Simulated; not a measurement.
**Single-point calculation of Ge16Se31Br (part 1 of 2)**

System: Ge16Se31Br (defect cell, 48 atoms in the cell).
Method: DFT, PBE, plane waves, PAW, spin-polarised.

The structure derives from a Materials Project entry.

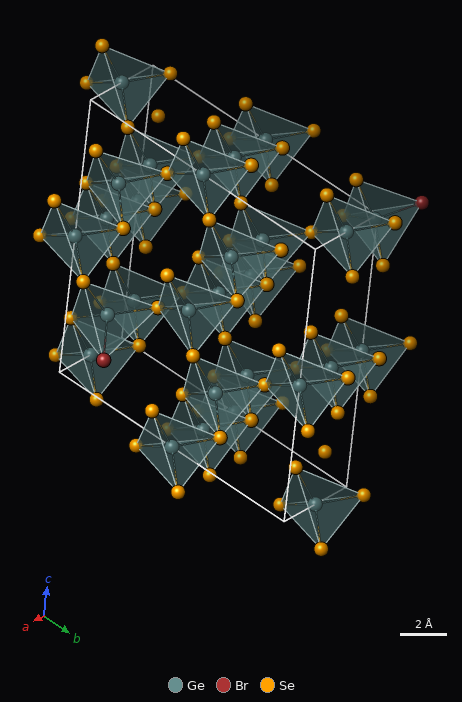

Fig. 1: The structure as given in the input (polyhedral view of the cell of the calculation, seen slightly off an axis; polyhedra are completed across the faces of the cell).

Input file
```yaml
crystal:
  lattice:
    - [12.084847946, 0.0, 0.0]
    - [0.0, -12.084847946, 0.0]
    - [-6.042423973, 6.042423973, -9.7028459237]
  atoms:
    - { symbol: Ge, position: [0.8603890648, 0.1372107044, 0.2685588746], spin: 0.333 }
    - { symbol: Ge, position: [0.878404072, 0.1255870473, 0.7465206585] }
    - { symbol: Ge, position: [0.3791257168, 0.1240112104, 0.2508852824] }
    - { symbol: Ge, position: [0.3769127525, 0.1245759481, 0.7500677099] }
    - { symbol: Ge, position: [0.8746120909, 0.6243652734, 0.2492182779] }
    - { symbol: Ge, position: [0.8737702655, 0.6246112023, 0.7500242416] }
    - { symbol: Ge, position: [0.3763675994, 0.6256938496, 0.2513901032] }
    - { symbol: Ge, position: [0.3714339807, 0.6239605465, 0.7475695781] }
    - { symbol: Ge, position: [-0.003404072, 0.5040663888, 0.5034793415] }
    - { symbol: Ge, position: [0.0003879091, 0.5001469955, 0.0007817221] }
    - { symbol: Ge, position: [0.4980872475, 0.4995082382, 0.4999322901] }
    - { symbol: Ge, position: [0.4986324006, 0.4993037464, -0.0013901032] }
    - { symbol: Ge, position: [0.0012297345, 0.9995869606, 0.4999757584] }
    - { symbol: Ge, position: [0.0146109352, 0.9936518298, 0.9814411254], spin: 0.333 }
    - { symbol: Ge, position: [0.5035660193, 1.0013909684, 0.5024304219] }
    - { symbol: Ge, position: [0.4958742832, 0.998125928, -0.0008852824] }
    - { symbol: Br, position: [0.9375, 0.1620375849, 0.125], spin: 0.333 }
    - { symbol: Se, position: [0.935319557, 0.179822704, 0.6185478995] }
    - { symbol: Se, position: [0.4375, 0.1810705986, 0.125] }
    - { symbol: Se, position: [0.4404198889, 0.181053722, 0.6268297555] }
    - { symbol: Se, position: [0.9375, 0.6802615526, 0.125] }
    - { symbol: Se, position: [0.939680443, 0.6862748045, 0.6314521005] }
    - { symbol: Se, position: [0.4375, 0.6795482328, 0.125] }
    - { symbol: Se, position: [0.4345801111, 0.6792239665, 0.6231702445] }
    - { symbol: Se, position: [0.8243597806, 0.309851373, 0.87807487] }
    - { symbol: Se, position: [0.8099039145, 0.3310252113, 0.3947762727] }
    - { symbol: Se, position: [0.3200505065, 0.3106351775, 0.8745646313] }
    - { symbol: Se, position: [0.3208608311, 0.3091269689, 0.3752726378] }
    - { symbol: Se, position: [0.8274372163, 0.8170510062, 0.8747532359] }
    - { symbol: Se, position: [0.8214390996, 0.8119785035, 0.376383391] }
    - { symbol: Se, position: [0.3151774742, 0.8105954413, 0.8717108457] }
    - { symbol: Se, position: [0.3229828787, 0.8143805879, 0.3771287447] }
    - { symbol: Se, position: [0.0475627837, 0.0672977703, 0.3752467641] }
    - { symbol: Se, position: [0.0650960855, 0.0612489386, 0.8552237273] }
    - { symbol: Se, position: [0.5598225258, 0.0638845956, 0.3782891543] }
    - { symbol: Se, position: [0.5541391689, 0.0588543311, 0.8747273622] }
    - { symbol: Se, position: [0.0506402194, 0.556776503, 0.37192513] }
    - { symbol: Se, position: [0.0535609004, 0.5605951125, 0.873616609] }
    - { symbol: Se, position: [0.5549494935, 0.5610705462, 0.3754353687] }
    - { symbol: Se, position: [0.5520171213, 0.5622518432, 0.8728712553] }
    - { symbol: Se, position: [0.1835332655, 0.4444549619, 0.623013854] }
    - { symbol: Se, position: [0.1884130216, 0.4469527204, 0.127506976] }
    - { symbol: Se, position: [0.6852704174, 0.4462806921, 0.6278017332] }
    - { symbol: Se, position: [0.6865869784, 0.4444457444, 0.122493024] }
    - { symbol: Se, position: [0.1897295826, 0.9434789589, 0.6221982668] }
    - { symbol: Se, position: [0.1939640026, 0.941349271, 0.1214666417] }
    - { symbol: Se, position: [0.6914667345, 0.946441108, 0.626986146] }
    - { symbol: Se, position: [0.6810359974, 0.9448826293, 0.1285333583] }
  host:
    lattice:
      - [-3.0212119865, 3.0212119865, 4.8514229619]
      - [3.0212119865, -3.0212119865, 4.8514229619]
      - [3.0212119865, 3.0212119865, -4.8514229619]
    atoms:
      - { symbol: Ge, position: [0.75, 0.25, 0.5] }
      - { symbol: Ge, position: [0.0, 0.0, 0.0] }
      - { symbol: Se, position: [0.6400250777, 0.625, 0.5150250777] }
      - { symbol: Se, position: [0.375, 0.8900250777, 0.0150250777] }
      - { symbol: Se, position: [0.875, 0.3599749223, 0.9849749223] }
      - { symbol: Se, position: [0.1099749223, 0.125, 0.4849749223] }
basis:
  ecutwfc: 420
  xc_grid: 2
kpoints:
  mp_grid: { grid: [1, 1, 1], shift: [0.5, 0.5, 0.5] }
hamiltonian:
  xc: pbe
scf:
  occupations: { method: fermi_dirac, width: 0.2 }
output:
  forces: true
  eigenvalues: true
magnetization:
  spin_polarized: true
```

Launch command:
```bash
dft run input.yaml --threads 4 --pin off --max-ram 10240MiB --backend cpu --events-out ev --progress --plain --runs-dir out
```

Log
```
band count auto-derived: 458 (N_el = 727.0; filled up to band 364; 437 by the electrons, moments and atoms)
Engine: dft, x86_64-unknown-linux-gnu
Pseudopotentials: kind: paw
Pseudopotential: Ge, paw, valence charge 14, recommended cutoff 420 eV (normal), Ge.paw
Pseudopotential: Br, paw, valence charge 7, recommended cutoff 420 eV (normal), Br.paw
Pseudopotential: Se, paw, valence charge 16, recommended cutoff 420 eV (normal), Se.paw
Functional definition: PBE
  parameter kappa = 0.804
  parameter beta = 0.06672455060314922
  exchange = pbe_x(kappa = kappa, mu = beta*pi^2/3)
  correlation = pbe_c(beta = beta)
Crystal: 48 atoms, lattice volume = 1417.038 Å³
Basis set: ecut = 420 eV, 27673 PW (Γ), exchange–correlation on 162×162×180 points (8 copies of the dense FFT grid, shifted against one another)
Bands: 458, of which v1, the nominal top of the filled ones, is band 364 counted from 1 (363 counted from 0)
Symmetry: 1 space group operations
k-points: 1
Non-local potential: Ge, projectors of the file, l = 0: 2, l = 1: 2, l = 2: 3, l = 3: 1
Non-local potential: Br, projectors of the file, l = 0: 2, l = 1: 2, l = 2: 2
Non-local potential: Se, projectors of the file, l = 0: 2, l = 1: 2, l = 2: 3, l = 3: 1
PAW form: soft (Blöchl's): semilocal exchange-correlation on the pseudo side does not see the compensation charge
PAW one-centre angular grid: Ge, 590 points (default); XC on 64 Gauss nodes
PAW one-centre angular grid: Br, 110 points (default); XC on 64 Gauss nodes
PAW one-centre angular grid: Se, 590 points (default); XC on 64 Gauss nodes
Initial density: superposition of atomic densities (chi_scale 0.1, normalization cell, long waves kept (reshape's long-wave potential 0.20 eV rms))
Starting moments: Σ|m| = 0.999 μB on 3 of 48 sites
Initial wavefunctions: pseudopotential atomic-orbital guess
Functional: x = pbe(κ = 0.804, μ = 0.2195149727645171), c = pbe(β = 0.06672455060314922)
SCF iter   1: F=—  HF=-241061.105290 eV  |F-HF|=—  |Δ(HF+E_count)|=         —  Δρ=1.68e-2 (↑1.68e-2 ↓1.66e-2)  dr2=2.25e1  dr2_m=4.50e-1  M=0.039 μB ∫|m|=0.123 μB  β_m=0.30  ethr=3.10e-3  ⟨swp⟩=5.0  Hψ=3280  notcnv=0  defer=29
preconditioner: auto → Resta (q_TF=auto, 2.441 Å⁻¹)  ε∞=3.2  [insulator: Δε(μ)=1.533 eV  Ē_g=10.772 eV  σ=0.200 eV  W_gap=0.86  n_scr=346 (ndim 8)  ℏωp=15.8 eV  f_vac=0.124  D(μ)=4.78/eV (n_scr^D=14)  ε∞_Penn≈3.2]
spin=Collinear: Resta preconditioning applied to the charge; magnetization (m = ρ↑ − ρ↓) channel mixes plain (no charge-response kernel on spin).
SCF iter   2: F=—  HF=-241057.637034 eV  |F-HF|=—  |Δ(HF+E_count)|=    3.47e0  Δρ=1.14e-2 (↑1.13e-2 ↓1.14e-2)  dr2=7.03e0  dr2_m=2.25e-1  M=0.052 μB ∫|m|=0.086 μB  β_m=0.30  ethr=3.10e-3  ⟨swp⟩=2.0  Hψ=1164  notcnv=0  defer=48
SCF iter   3: F=—  HF=-241056.438871 eV  |F-HF|=—  |Δ(HF+E_count)|=    1.20e0  Δρ=5.75e-3 (↑5.40e-3 ↓5.75e-3)  dr2=1.06e0  dr2_m=1.12e-1  M=0.044 μB ∫|m|=0.070 μB  β_m=0.30  ethr=9.67e-4  ⟨swp⟩=3.0  Hψ=1182  notcnv=0  defer=48
SCF iter   4: F=—  HF=-241056.386314 eV  |F-HF|=—  |Δ(HF+E_count)|=   5.26e-2  Δρ=2.53e-3 (↑2.53e-3 ↓2.48e-3)  dr2=1.23e-1  dr2_m=5.52e-2  M=0.034 μB ∫|m|=0.058 μB  β_m=0.30  ethr=1.46e-4  ⟨swp⟩=2.0  Hψ=1392  notcnv=0  defer=48
SCF iter   5: F=—  HF=-241056.406963 eV  |F-HF|=—  |Δ(HF+E_count)|=   2.06e-2  Δρ=1.61e-3 (↑1.61e-3 ↓1.55e-3)  dr2=2.01e-2  dr2_m=2.77e-2  M=0.026 μB ∫|m|=0.043 μB  β_m=0.30  ethr=1.69e-5  ⟨swp⟩=2.0  Hψ=1136  notcnv=0  defer=48
SCF iter   6: F=—  HF=-241056.418480 eV  |F-HF|=—  |Δ(HF+E_count)|=   1.15e-2  Δρ=1.09e-3 (↑1.06e-3 ↓1.09e-3)  dr2=4.57e-3  dr2_m=1.38e-2  M=0.021 μB ∫|m|=0.034 μB  β_m=0.30  ethr=2.77e-6  ⟨swp⟩=2.0  Hψ=1256  notcnv=0  defer=48
SCF iter   7: F=—  HF=-241056.425240 eV  |F-HF|=—  |Δ(HF+E_count)|=   6.76e-3  Δρ=7.37e-4 (↑7.37e-4 ↓7.35e-4)  dr2=6.85e-4  dr2_m=6.90e-3  M=0.016 μB ∫|m|=0.026 μB  β_m=0.30  ethr=6.28e-7  ⟨swp⟩=2.0  Hψ=1596  notcnv=0  defer=48
Mixer restart at iter 7: flushing history
spin-set hold released at iteration 7 (site moments contracting): the magnetisation degrees of freedom join the quasi-Newton model from the next iteration; the mixer history was flushed
SCF iter   8: F=—  HF=-241056.426019 eV  |F-HF|=—  |Δ(HF+E_count)|=   7.79e-4  Δρ=5.22e-4 (↑5.22e-4 ↓5.20e-4)  dr2=3.66e-4  dr2_m=3.45e-3  M=0.013 μB ∫|m|=0.021 μB  β_m=0.65  ethr=9.43e-8  ⟨swp⟩=2.0  Hψ=1313  notcnv=0  defer=48
SCF iter   9: F=—  HF=-241056.427227 eV  |F-HF|=—  |Δ(HF+E_count)|=   1.21e-3  Δρ=3.04e-5 (↑2.48e-5 ↓3.04e-5)  dr2=5.64e-5  dr2_m=3.98e-6  M=0.003 μB ∫|m|=0.005 μB  β_m=0.62  ethr=5.03e-8  ⟨swp⟩=2.0  Hψ=1284  notcnv=0  defer=48
SCF iter  10: F=—  HF=-241056.427716 eV  |F-HF|=—  |Δ(HF+E_count)|=   4.90e-4  Δρ=1.67e-5 (↑1.50e-5 ↓1.67e-5)  dr2=1.27e-5  dr2_m=1.53e-6  M=0.002 μB ∫|m|=0.003 μB  β_m=0.81  ethr=7.76e-9  ⟨swp⟩=2.0  Hψ=1596  notcnv=0  defer=48
SCF iter  11: F=—  HF=-241056.427743 eV  |F-HF|=—  |Δ(HF+E_count)|=   2.71e-5  Δρ=6.91e-6 (↑6.91e-6 ↓6.08e-6)  dr2=4.72e-6  dr2_m=1.59e-7  M=0.001 μB ∫|m|=0.001 μB  β_m=0.84  ethr=1.75e-9  ⟨swp⟩=2.0  Hψ=1249  notcnv=0  defer=48
SCF iter  12: F=—  HF=-241056.427748 eV  |F-HF|=—  |Δ(HF+E_count)|=   4.49e-6  Δρ=2.28e-6 (↑2.18e-6 ↓2.28e-6)  dr2=7.87e-7  dr2_m=8.67e-9  M=0.000 μB ∫|m|=0.000 μB  β_m=0.75  ethr=6.49e-10  ⟨swp⟩=2.0  Hψ=1645  notcnv=0  defer=48
SCF iter  13: F=—  HF=-241056.427748 eV  |F-HF|=—  |Δ(HF+E_count)|=   2.27e-7  Δρ=7.19e-7 (↑7.19e-7 ↓6.09e-7)  dr2=3.44e-8  dr2_m=2.74e-9  M=0.000 μB ∫|m|=0.000 μB  β_m=0.74  ethr=1.38e-11  ⟨swp⟩=10.5  Hψ=4855  notcnv=0
SCF iter  14: F=—  HF=-241056.427748 eV  |F-HF|=—  |Δ(HF+E_count)|=   1.69e-8  Δρ=3.69e-7 (↑3.22e-7 ↓3.69e-7)  dr2=6.99e-9  dr2_m=9.85e-10  M=0.000 μB ∫|m|=0.000 μB  β_m=0.78  ethr=4.73e-12  ⟨swp⟩=3.0  Hψ=2342  notcnv=0
SCF iter  15: F=-241056.427748 eV  HF=-241056.427748 eV  |F-HF|=2.91e-10  |Δ(HF+E_count)|=   6.11e-9  Δρ=1.44e-7 (↑1.40e-7 ↓1.44e-7)  dr2=1.14e-9  dr2_m=1.37e-10  M=0.000 μB ∫|m|=0.000 μB  ethr=1.00e-12  ⟨swp⟩=2.0  Hψ=1652  notcnv=0
SCF 1 converged in 15 iterations: F = -241056.427748 eV  dr2 = 1.14e-9
  greatest PAW one-centre occupation: 1.000 electrons in one spin orbital (limit 2), on the Se atom at site 33 (counted from 0), in its partial waves of l = 2
```

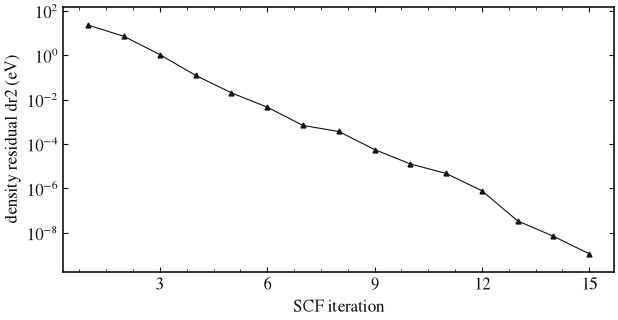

Fig. 2: Convergence of the self-consistent field: density residual dr2 against the SCF iteration. The residual falls at every step.

```
WARN: the starting moments were not kept: the SCF closed with an absolute magnetisation of 3.8e-5 μB, where they sum to 0.999 μB in size (3 sites). That is at most 0.1 of that sum. Measured as dr2_m measures the in/out step, that magnetisation stands 3.7e-11 eV from none, at or under the dr2_threshold of 1.0e-7 eV: it is no larger than a step whose dr2_m would equal this threshold. The system may hold no moment; this SCF shows only that its start led to no more than that. To try another start: raise the starting moments (crystal.atoms[].spin, magnetization.per_species, magnetization.initial_magnetization, or on a non-collinear deck that types none of these the spinor_matrix: blocks that start its atoms; where the total moment is fixed, keep their sum and leave initial_magnetization as it is; typed ones take the place of any that the run laid by itself, positive ones on a crystal's lanthanoids without a Hubbard term where scf.initial_density.shell_occupations: [] is typed) or, if the notice of its spin-set hold's release reads "site moments contracting" or "site moments show no strong build", lengthen the hold (scf.mixing.spin_hold: { on: { confirm: 4 } }). Each may lead to a state that holds a moment. A second SCF, from the converged charge density, with the starting moments and any scf.initial_density.shell_occupations laid on it anew, would have followed, and was not run: the deck does not ask for one (magnetization.retry_lost_moments is false, the default). To let it run, set magnetization.retry_lost_moments: true and run the deck again, where that key's refused combinations let it; where memory then withholds it, that run's warning says so.
SCF converged after 15 iterations
Magnetization: 0.0000 μB (363.5000 up, 363.5000 down)
Absolute magnetization: 0.0000 μB (∫|ρ↑−ρ↓|, with the PAW one-centre terms)
Spin contamination: 0.0000 ħ² per cell (⟨S²⟩ above its minimum at these occupations)
```

Run time: the run behind this (48 atoms in its input) needed 16 s (wall time) on 4 threads of AMD EPYC 9R45 (Zen 5), with a peak memory of 5.1 GiB. The machine was shared, and the program was a development build.
